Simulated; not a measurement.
# Charge state +1 of H_i (bond centre, by O) in Li3VO4 (Pmn2_1)

Wanted: the geometry of H_i (bond centre, by O) at charge +1 in Li3VO4 (Pmn2_1), and the states that it brings. We take a cell of 64 host atoms with 1 H put in.

Method: plane-wave PAW DFT, r2SCAN; relaxation and single points of a defect supercell at fixed charge in a uniform background.

## Step 1: The starting structure

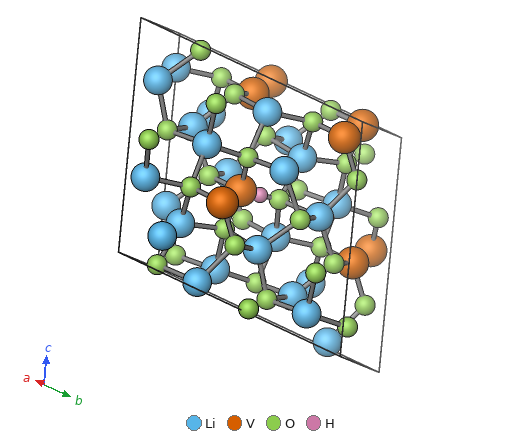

Start, viewed slightly off an axis; lithium blue, vanadium orange, oxygen green, hydrogen pink. Bonds to atoms that aren't drawn are left out.

The cell holds 65 atoms: 24 Li, 8 V, 32 O and 1 H. Its edges and angles: a = 9.645 Å, b = 9.645 Å, c = 9.645 Å, α = 98.7°, β = 111.7°, γ = 118.6°. It derives from Li3VO4 (space group Pmn2_1). Nearest the centre at fractional (0.656, 0.585, 0.684): H65 at 0.00 Å, O52 at 0.85 Å, V32 at 0.86 Å, O61 at 2.14 Å, O56 at 2.17 Å, O47 at 2.18 Å, Li16 at 2.45 Å, Li10 at 2.45 Å. The cell carries charge +1.

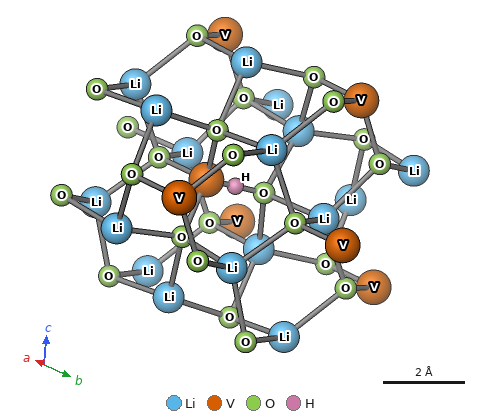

The atoms within 5 Å of the centre.

The host's dielectric constants go in as inputs: (3.25, 3.13, 3.33) for the electrons alone, (6.65, 6.29, 7.70) with the ions, from a response run on this crystal (DFPT, PBEsol) at that run's own cell.

The cell's shortest repeat is 9.6 Å.

## Step 2: Relaxing the atoms, r2SCAN

Each atom starts 0.03 Å or so off its site in a random direction. Forces are taken at the zone centre alone. The cell holds 1 electron fewer than the neutral one, with a uniform background that keeps it neutral on the whole.

qp1.relax_smeared/input.yaml

```yaml
crystal:
  lattice:
    - [-6.2844869, 5.41217484, 4.92432157]
    - [6.2844869, -5.41217484, 4.92432157]
    - [6.2844869, 5.41217484, -4.92432157]
  atoms:
    - { symbol: Li, position: [0.33880378, 0.1286478, 0.4576723] }
    - { symbol: Li, position: [0.33880378, 0.6286478, 0.9576723] }
    - { symbol: Li, position: [0.83880378, 0.1286478, 0.9576723] }
    - { symbol: Li, position: [0.83880378, 0.6286478, 0.4576723] }
    - { symbol: Li, position: [0.42097551, 0.38113148, 0.2923277] }
    - { symbol: Li, position: [0.42097551, 0.88113148, 0.7923277] }
    - { symbol: Li, position: [0.92097551, 0.38113148, 0.7923277] }
    - { symbol: Li, position: [0.92097551, 0.88113148, 0.2923277] }
    - { symbol: Li, position: [0.42097551, 0.1286478, 0.03984402] }
    - { symbol: Li, position: [0.42097551, 0.6286478, 0.53984402] }
    - { symbol: Li, position: [0.92097551, 0.1286478, 0.53984402] }
    - { symbol: Li, position: [0.92097551, 0.6286478, 0.03984402] }
    - { symbol: Li, position: [0.33880378, 0.38113148, 0.71015598] }
    - { symbol: Li, position: [0.33880378, 0.88113148, 0.21015598] }
    - { symbol: Li, position: [0.83880378, 0.38113148, 0.21015598] }
    - { symbol: Li, position: [0.83880378, 0.88113148, 0.71015598] }
    - { symbol: Li, position: [0.08879909, 0.25507527, 0.33372382] }
    - { symbol: Li, position: [0.08879909, 0.75507527, 0.83372382] }
    - { symbol: Li, position: [0.58879909, 0.25507527, 0.83372382] }
    - { symbol: Li, position: [0.58879909, 0.75507527, 0.33372382] }
    - { symbol: Li, position: [0.17135144, 0.25507527, 0.91627618] }
    - { symbol: Li, position: [0.17135144, 0.75507527, 0.41627618] }
    - { symbol: Li, position: [0.67135144, 0.25507527, 0.41627618] }
    - { symbol: Li, position: [0.67135144, 0.75507527, 0.91627618] }
    - { symbol: V, position: [0.08542571, 0.00055378, 0.08487193] }
    - { symbol: V, position: [0.08542571, 0.50055378, 0.58487193] }
    - { symbol: V, position: [0.58542571, 0.00055378, 0.58487193] }
    - { symbol: V, position: [0.58542571, 0.50055378, 0.08487193] }
    - { symbol: V, position: [0.16568185, 0.00055378, 0.66512807] }
    - { symbol: V, position: [0.16568185, 0.50055378, 0.16512807] }
    - { symbol: V, position: [0.66568185, 0.00055378, 0.16512807] }
    - { symbol: V, position: [0.66568185, 0.50055378, 0.66512807] }
    - { symbol: O, position: [0.215324, 0.16780963, 0.27225505] }
    - { symbol: O, position: [0.215324, 0.66780963, 0.77225505] }
    - { symbol: O, position: [0.715324, 0.16780963, 0.77225505] }
    - { symbol: O, position: [0.715324, 0.66780963, 0.27225505] }
    - { symbol: O, position: [0.41329256, 0.32699983, 0.08629273] }
    - { symbol: O, position: [0.41329256, 0.82699983, 0.58629273] }
    - { symbol: O, position: [0.91329256, 0.32699983, 0.58629273] }
    - { symbol: O, position: [0.91329256, 0.82699983, 0.08629273] }
    - { symbol: O, position: [0.215324, 0.44306896, 0.54751438] }
    - { symbol: O, position: [0.215324, 0.94306896, 0.04751438] }
    - { symbol: O, position: [0.715324, 0.44306896, 0.04751438] }
    - { symbol: O, position: [0.715324, 0.94306896, 0.54751438] }
    - { symbol: O, position: [0.14555458, 0.44306896, 0.97774495] }
    - { symbol: O, position: [0.14555458, 0.94306896, 0.47774495] }
    - { symbol: O, position: [0.64555458, 0.44306896, 0.47774495] }
    - { symbol: O, position: [0.64555458, 0.94306896, 0.97774495] }
    - { symbol: O, position: [0.14555458, 0.16780963, 0.70248562] }
    - { symbol: O, position: [0.14555458, 0.66780963, 0.20248562] }
    - { symbol: O, position: [0.64555458, 0.16780963, 0.20248562] }
    - { symbol: O, position: [0.64555458, 0.66780963, 0.70248562] }
    - { symbol: O, position: [0.37026709, 0.05461125, 0.81565584] }
    - { symbol: O, position: [0.37026709, 0.55461125, 0.31565584] }
    - { symbol: O, position: [0.87026709, 0.05461125, 0.31565584] }
    - { symbol: O, position: [0.87026709, 0.55461125, 0.81565584] }
    - { symbol: O, position: [0.4889554, 0.05461125, 0.43434416] }
    - { symbol: O, position: [0.4889554, 0.55461125, 0.93434416] }
    - { symbol: O, position: [0.9889554, 0.05461125, 0.93434416] }
    - { symbol: O, position: [0.9889554, 0.55461125, 0.43434416] }
    - { symbol: O, position: [0.4907071, 0.32699983, 0.66370727] }
    - { symbol: O, position: [0.4907071, 0.82699983, 0.16370727] }
    - { symbol: O, position: [0.9907071, 0.32699983, 0.16370727] }
    - { symbol: O, position: [0.9907071, 0.82699983, 0.66370727] }
  supercell: [1, 1, 1]
  defects:
    - { interstitial: { symbol: H, position: [0.655632, 0.584557, 0.684134] } }
total_charge: 1
basis:
  ecutwfc: 500
  xc_grid: 2
hamiltonian:
  xc: r2scan
kpoints:
  mp_grid: { grid: [1, 1, 1] }
scf:
  occupations: { method: fermi_dirac, width: 0.01 }
  max_iter: 100
output:
  forces: true
  charged_corrections: { epsilon: [3.25, 3.13, 3.33], static_epsilon: [6.65, 6.29, 7.7] }
relax:
  f_tol: 0.01
  max_steps: 80
  random_displacement: { amplitude: 0.03, seed: 7 }
checkpoint:
  write: "../qp1.relax_smeared.run"
  compress: false
  write_wavefunctions: true
  write_every: 100000
```

Launch:

```sh
> dft run input.yaml --threads 4 --pin off --max-ram 7536MiB --backend cpu --events-out ev --progress --plain --runs-dir out
```

Numbers of over 12 decimals in the logs are rounded to 6 here.

The program printed:

```text
[... repeated set-up lines and file paths are left out, and long positions are rounded to six places ...]
Engine: dft, x86_64-unknown-linux-gnu
Pseudopotentials: kind: paw
Pseudopotential: Li, paw, valence charge 3, recommended cutoff 500 eV (meta_gga), Li.paw
Pseudopotential: V, paw, valence charge 13, recommended cutoff 500 eV (meta_gga), V.paw
Pseudopotential: O, paw, valence charge 6, recommended cutoff 500 eV (meta_gga), O.paw
Pseudopotential: H, paw, valence charge 1, recommended cutoff 500 eV (meta_gga), H.paw
Functional definition: r2SCAN
  parameter k0 = 0.174
  parameter k1 = 0.065
  parameter a1 = 4.9479
  exchange = r2scan_x(k0 = k0, k1 = k1, a1 = a1)
  correlation = r2scan_c
Crystal: 65 atoms, lattice volume = 669.959 Å³
Basis set: ecut = 500 eV, 16981 PW (Γ), exchange–correlation on 144×144×144 points (8 copies of the dense FFT grid, shifted against one another)
Bands: 249, of which v1, the nominal top of the filled ones, is band 184 counted from 1 (183 counted from 0)
Symmetry: 1 space group operations
k-points: 1
Non-local potential: Li, projectors of the file, l = 0: 3, l = 1: 2, l = 2: 1
Non-local potential: V, projectors of the file, l = 0: 3, l = 1: 2, l = 2: 3, l = 3: 1
Non-local potential: O, projectors of the file, l = 0: 2, l = 1: 2, l = 2: 1
Non-local potential: H, projectors of the file, l = 0: 2, l = 1: 1
PAW form: soft (Blöchl's): semilocal exchange-correlation on the pseudo side does not see the compensation charge
PAW frozen core: V, regenerated for the run's functional (the file was generated under x = pbe(κ = 0.804, μ = 0.219515), c = pbe(β = 0.066725))
PAW frozen core: O, regenerated for the run's functional (the file was generated under x = pbe(κ = 0.804, μ = 0.219515), c = pbe(β = 0.066725))
PAW one-centre angular grid: Li, 302 points (default); XC on 327 of its mesh's 2665 points in the sphere
PAW one-centre angular grid: V, 590 points (default); XC on 160 Gauss nodes
PAW one-centre angular grid: O, 302 points (default); XC on 160 Gauss nodes
PAW one-centre angular grid: H, 302 points (default); XC on 160 Gauss nodes
Initial density: superposition of atomic densities (neutral atoms scaled as one to the charged cell's electrons: chi_scale 0, normalization atom), corrected by the library's trained network
Initial wavefunctions: pseudopotential atomic-orbital guess
Functional: x = r2scan, c = r2scan; τ floored in thin density (d = 2e-4 eV/Å³)
SCF iter   1: F=—  HF=-46536.927800 eV  |F-HF|=—  |Δ(HF+E_count)|=         —  Δρ=2.26e-2  dr2=4.06e0  dr2_τ=3.30e0  ethr=1.77e-3  ⟨swp⟩=6.0  Hψ=1023  notcnv=0  defer=1
preconditioner: auto → Resta (q_TF=auto, 2.469 Å⁻¹)  ε∞=4.1  [insulator: Δε(μ)=3.546 eV  Ē_g=12.973 eV  σ=0.010 eV  W_gap=1.00  n_scr=170 (ndim 8)  ℏωp=23.0 eV  f_vac=0.044  D(μ)=0.00/eV (n_scr^D=0)  ε∞_Penn≈4.1]
SCF iter   2: F=—  HF=-46537.691251 eV  |F-HF|=—  |Δ(HF+E_count)|=   7.63e-1  Δρ=1.89e-2  dr2=3.03e0  dr2_τ=2.73e-1  ethr=1.10e-3  ⟨swp⟩=3.0  Hψ=422  notcnv=0  defer=60
SCF iter   3: F=—  HF=-46537.340822 eV  |F-HF|=—  |Δ(HF+E_count)|=   3.50e-1  Δρ=6.76e-3  dr2=5.06e-1  dr2_τ=1.27e-2  ethr=8.22e-4  ⟨swp⟩=2.0  Hψ=292  notcnv=0  defer=60
SCF iter   4: F=—  HF=-46537.206704 eV  |F-HF|=—  |Δ(HF+E_count)|=   1.34e-1  Δρ=4.01e-3  dr2=1.95e-1  dr2_τ=1.04e-2  ethr=1.37e-4  ⟨swp⟩=4.0  Hψ=381  notcnv=0  defer=60
SCF iter   5: F=—  HF=-46537.176290 eV  |F-HF|=—  |Δ(HF+E_count)|=   3.04e-2  Δρ=3.40e-3  dr2=1.02e-1  dr2_τ=6.94e-3  ethr=5.30e-5  ⟨swp⟩=3.0  Hψ=477  notcnv=0  defer=58
SCF iter   6: F=—  HF=-46537.162995 eV  |F-HF|=—  |Δ(HF+E_count)|=   1.33e-2  Δρ=9.58e-4  dr2=7.80e-3  dr2_τ=7.17e-4  ethr=2.76e-5  ⟨swp⟩=3.0  Hψ=379  notcnv=0  defer=58
SCF iter   7: F=—  HF=-46537.162763 eV  |F-HF|=—  |Δ(HF+E_count)|=   2.32e-4  Δρ=5.85e-4  dr2=2.28e-3  dr2_τ=1.76e-4  ethr=2.12e-6  ⟨swp⟩=2.0  Hψ=326  notcnv=0  defer=58
SCF iter   8: F=—  HF=-46537.162973 eV  |F-HF|=—  |Δ(HF+E_count)|=   2.11e-4  Δρ=4.00e-4  dr2=1.13e-3  dr2_τ=1.02e-4  ethr=6.20e-7  ⟨swp⟩=2.0  Hψ=405  notcnv=0  defer=58
SCF iter   9: F=—  HF=-46537.162928 eV  |F-HF|=—  |Δ(HF+E_count)|=   4.55e-5  Δρ=1.01e-4  dr2=5.10e-5  dr2_τ=6.37e-6  ethr=3.06e-7  ⟨swp⟩=2.0  Hψ=326  notcnv=0  defer=58
SCF iter  10: F=—  HF=-46537.162951 eV  |F-HF|=—  |Δ(HF+E_count)|=   2.28e-5  Δρ=5.94e-5  dr2=2.28e-5  dr2_τ=2.59e-6  ethr=1.39e-8  ⟨swp⟩=2.0  Hψ=357  notcnv=0  defer=58
SCF iter  11: F=—  HF=-46537.162953 eV  |F-HF|=—  |Δ(HF+E_count)|=   2.27e-6  Δρ=4.10e-5  dr2=1.14e-5  dr2_τ=1.28e-6  ethr=6.20e-9  ⟨swp⟩=2.0  Hψ=309  notcnv=0  defer=58
SCF iter  12: F=-46537.162952 eV  HF=-46537.162953 eV  |F-HF|=8.32e-7  |Δ(HF+E_count)|=   1.30e-7  Δρ=1.73e-5  dr2=1.97e-6  dr2_τ=1.71e-7  ethr=6.79e-10  ⟨swp⟩=3.0  Hψ=694  notcnv=0
SCF 1 converged in 12 iterations: F = -46537.162952 eV  dr2 = 1.97e-6
  greatest PAW one-centre occupation: 1.012 electrons in one spin orbital (limit 2), on the V atom at site 31 (counted from 0), in its partial waves of l = 1
relax step   1: F+E_penalty+E_count = -46537.16295211 eV  Δ(F+E_penalty+E_count) = +0.000e0 eV  max|allowed force component| = 5.703e1 eV/Å  Δτ_max = 0.0000 Å  (12 SCF iters, dr2 threshold 2.50e-6 eV, accepted)
[...]
relax step  15: F+E_penalty+E_count = -46555.73453562 eV  Δ(F+E_penalty+E_count) = -5.027e-3 eV  max|allowed force component| = 2.178e-1 eV/Å  Δτ_max = 0.1361 Å  (8 SCF iters, dr2 threshold 7.18e-6 eV, accepted)
relax step  16: F+E_penalty+E_count = -46555.72208922 eV  Δ(F+E_penalty+E_count) = +1.245e-2 eV  max|allowed force component| = 3.267e-1 eV/Å  Δτ_max = 0.0775 Å  (8 SCF iters, dr2 threshold 6.40e-6 eV, rejected (line search))
relax step  17: F+E_penalty+E_count = -46555.74008295 eV  Δ(F+E_penalty+E_count) = -5.547e-3 eV  max|allowed force component| = 4.300e-2 eV/Å  Δτ_max = 0.0376 Å  (10 SCF iters, accepted)
relax step  18: F+E_penalty+E_count = -46555.74024207 eV  Δ(F+E_penalty+E_count) = -1.591e-4 eV  max|allowed force component| = 8.028e-3 eV/Å  Δτ_max = 0.0043 Å  (8 SCF iters, dr2 threshold 1.16e-7 eV, accepted)
[...]
relax step  19: F+E_penalty+E_count = -46555.74024207 eV  Δ(F+E_penalty+E_count) = -1.615e-9 eV  max|allowed force component| = 8.025e-3 eV/Å  Δτ_max = 0.0000 Å  (2 SCF iters, accepted)
NSCF: frozen V_eff on 1 k-points
the band table was solved once a step of the walk had ended and its energy, with any forces and stress, was formed, with the checks that follow a solve (953 applications of the Hamiltonian). They found nothing against the state; [...]
iter 1 solved again at ethr=1.67e-12 eV; its pass at ethr=3.10e-3 eV (dr2=6.16e-9 eV) is discarded
SCF iter   1: F=—  HF=-46555.740242 eV  |F-HF|=—  |Δ(HF+E_count)|=         —  Δρ=9.85e-7  dr2=6.15e-9  dr2_τ=4.01e-10  ethr=1.67e-12  ⟨swp⟩=3.0  Hψ=873  notcnv=0
SCF iter   2: F=-46555.740242 eV  HF=-46555.740242 eV  |F-HF|=9.31e-10  |Δ(HF+E_count)|=   2.02e-9  Δρ=6.25e-7  dr2=2.97e-9  dr2_τ=1.48e-10  ethr=1.67e-12  ⟨swp⟩=2.0  Hψ=437  notcnv=0
SCF 20 converged in 2 iterations: F = -46555.740242 eV  dr2 = 2.97e-9
NSCF: frozen V_eff on 1 k-points
the band table was solved once a step of the walk had ended and its energy, with any forces and stress, was formed, with the checks that follow a solve (742 applications of the Hamiltonian). They found nothing against the state; [...]
SCF converged after 2 iterations
Free energy (F): -46555.740242 eV
Harris-Foulkes:  -46555.740242 eV  (|F-HF|=9.31e-10)
Internal energy: -46555.740242 eV  (E = F + TS)
E sigma→0 (E₀):  -46555.740242 eV
Fermi energy:    4.692713 eV
--- Per-component energies (eV) ---
  E_band       = -5329.840122
  E_kinetic    = 8897.644529
  E_local      = -29127.556070  (includes V_loc(G=0)·N_el)
  E_nonlocal   = 309.079657
  E_hartree    = 11330.081609
  E_xc         = -3635.934231
  E_vxc        = -5262.476153  (∫ρ·V_xc dr)
  E_paw        = -14587.668000  (= ΣΔE_a)
  E_vpaw       = -3158.411752  (= ΣTr[D̂ρ^β])
  E_aug_tail   = 0.032322  (compensation charges beyond the density's cutoff)
  E_vtau       = 351.684143  (kinetic-family band-sum trace: ∫τ·v_τ [+ j·A + Jᵃ·Aᵃ] dr)
  E_ewald      = -19738.271702
  E_core_change = -3.148357  (= ΣΔE_core)
  E_smearing   = -0.000000  (= −TS)
  E_closure    = -0.000000  (closes the sum)
  E_deformation_potential = 15.076523  (in the stress; not in F)
  Σ components = -46555.740242   (vs F -46555.740242, Δ=0.00e0)
--- Forces (eV/Å), atoms counted from 1 ---
  atom   1  Li     0.00195132    -0.00056003     0.00203834
  atom   2  Li     0.00034388     0.00036779     0.00084490
  [... 7 atoms left out ...]
  atom  10  Li    -0.00110762     0.00241438    -0.00202947
  [... 2 atoms left out ...]
  atom  13  Li    -0.00384537     0.00378869     0.00270048
  [... 2 atoms left out ...]
  atom  16  Li    -0.00017394     0.00037630     0.00036624
  [... 7 atoms left out ...]
  atom  24  Li    -0.00176427     0.00091880    -0.00197009
  [... 7 atoms left out ...]
  atom  32  V     -0.00079767     0.00331130    -0.00783931
  [... 14 atoms left out ...]
  atom  47  O     -0.00362095     0.00127420    -0.00172098
  [... 4 atoms left out ...]
  atom  52  O     -0.00427009    -0.00006859    -0.00321969
  [... 3 atoms left out ...]
  atom  56  O     -0.00378751     0.00278570    -0.00035832
  [... 4 atoms left out ...]
  atom  61  O     -0.00374590     0.00013799     0.00300613
  [... 3 atoms left out ...]
  atom  65  H      0.00159957    -0.00134807     0.00635067
  max |Σ_I F_I| component: 1.48e-3 eV/Å
--- Charged-cell corrections in eV (Makov–Payne, q = +1.000 e, ε = [6.650, 6.290, 7.700]) ---
  F (periodic)     = -46555.740242  (uncorrected; the corrections below are reported, never added to it)
  E_corr1          = +0.345743  (monopole, q²α_M/2ε̄L, of the cell on which ε is isotropic)
  F Makov-Payne    = -46555.394499  (F + E_corr1; no measured alignment; for a localised charge, not one spread in a band: unchecked)
  no potential alignment in this run, which stands beside a crystal: run the host's input off dft write-host-input, and read the two finished runs by dft place-levels (neither reads a slab, a wire or a sheet, whose cell leaves a vacuum)
--- Band table (eV) ---
  k-point 0: bands = ["-63.4638", "-62.8976", "-62.8449", "-62.7508", [... 241 left out ...] "14.4775", "14.5300", "14.6730", "14.7245"]
--- Relaxed structure (19 steps of the walk, 18 accepted, 0 SCFs on fresh bases) ---
  F+E_penalty+E_count = -46555.74024207 eV   max|allowed force component| = 8.025e-3 eV/Å
  atoms:
    - { symbol: Li, position: [0.337058, 0.120563, 0.455032] }
    - { symbol: Li, position: [0.338588, 0.626616, 0.958458] }
    [... 7 atoms left out ...]
    - { symbol: Li, position: [0.387370, 0.610455, 0.526840] }
    [... 2 atoms left out ...]
    - { symbol: Li, position: [0.326832, 0.370914, 0.711531] }
    [... 2 atoms left out ...]
    - { symbol: Li, position: [0.924427, 0.971327, 0.724711] }
    [... 7 atoms left out ...]
    - { symbol: Li, position: [0.668006, 0.755299, 0.920347] }
    [... 7 atoms left out ...]
    - { symbol: V, position: [0.662781, 0.494929, 0.662101] }
    [... 14 atoms left out ...]
    - { symbol: O, position: [0.645274, 0.439880, 0.479670] }
    [... 4 atoms left out ...]
    - { symbol: O, position: [0.629560, 0.668613, 0.693165] }
    [... 3 atoms left out ...]
    - { symbol: O, position: [0.864324, 0.551500, 0.812356] }
    [... 4 atoms left out ...]
    - { symbol: O, position: [0.490980, 0.326992, 0.663409] }
    [... 3 atoms left out ...]
    - { symbol: H, position: [0.672828, 0.750393, 0.644743] }
```

Elapsed: 2 min, on 4 threads of Intel Xeon Platinum 8488C (Sapphire Rapids), shared host; peak memory 1.3 GiB; 7 min of CPU time.

The steps of the relaxation:

```
step  energy less that of the first step (eV)  largest force component (eV/Å)
   1                                   0.0000                         57.0270
   2                                 -10.5840                         17.2016
   3                                 -13.4564                          7.5528
   4                                 -14.9375                          2.0497
   5                                 -15.4093                          1.6803
   6                                 -15.7867                          2.9366
   7                                 -16.2518                          4.5901
   8                                 -17.1383                          5.0300
   9                                 -17.8501                          2.8666
  10                                 -18.2423                          1.3141
  11                                 -18.4320                          0.5397
  12                                 -18.5142                          0.3058
  13                                 -18.5435                          0.6275
  14                                 -18.5666                          0.2306
  15                                 -18.5716                          0.2178
  16                                 -18.5591                          0.3267
  17                                 -18.5771                          0.0430
  18                                 -18.5773                          0.0080
  19                                 -18.5773                          0.0080
```

Relaxation step 16 was tried and not accepted.

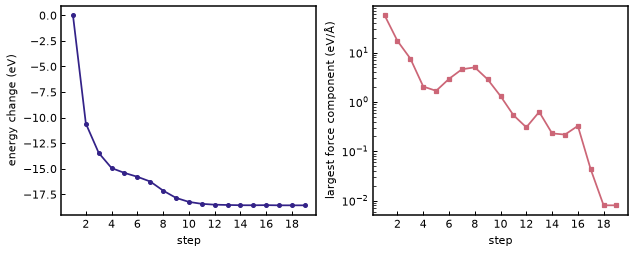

Energy and largest force along the relaxation.

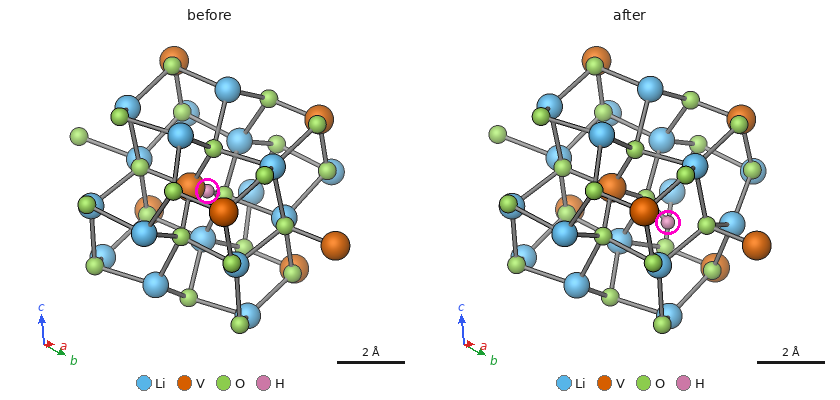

Before and after: the atoms that start within 5 Å of the centre. H65, which moves most, is ringed if it is among them.

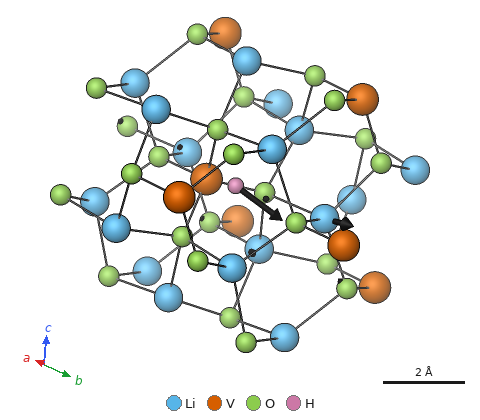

Displacements in the relaxation from the typed sites near the centre, scaled, the mean shift taken out; the longest in the cell stands for 1.64 Å.

The atoms that moved most (Å, from the sites as typed, ahead of the random displacement, the mean shift of all atoms taken out):

```
atom      dx      dy      dz  length
 H65   0.684  -1.014   1.096   1.642
Li16   0.118   0.058   0.794   0.805
Li10   0.013  -0.150  -0.191   0.243
 O52   0.045  -0.138  -0.029   0.148
 O49   0.002   0.029  -0.142   0.145
Li21   0.075   0.089   0.078   0.140
 O44  -0.032   0.099  -0.091   0.139
 O41  -0.016   0.018  -0.115   0.117
```

The largest force component ends at 0.0080 eV/Å, within the tolerance of 0.01 eV/Å. The energy fell by 18.58 eV, counted from the randomly displaced start.

Neighbours of H65 at the end:

| atom | distance (Å) |
| --- | --- |
| O52 | 0.977 |
| O44 | 2.006 |
| Li16 | 2.047 |
| Li10 | 2.087 |
| V32 | 2.453 |
| Li24 | 2.670 |
| O64 | 2.734 |
| Li20 | 2.816 |
| O38 | 2.826 |
| O54 | 2.863 |

(Continued in part 2 of 2.)

[Logs are printed without paths, hosts, clocks, repeated set-up lines and the standing remarks that a program may print on its own settings, such as how far it seeks lower states.]

[Hosts, paths, dates, database ids (printed as entryN), source tags and the programs' standing remarks are cut or masked in the printed files.]

[A defect's name tells the site on which it was built; relaxed atoms can leave that site.]

[For some hosts the program warned that the k-mesh of the response run may be too coarse for force constants and the static dielectric constant; such warnings are not shown here.]
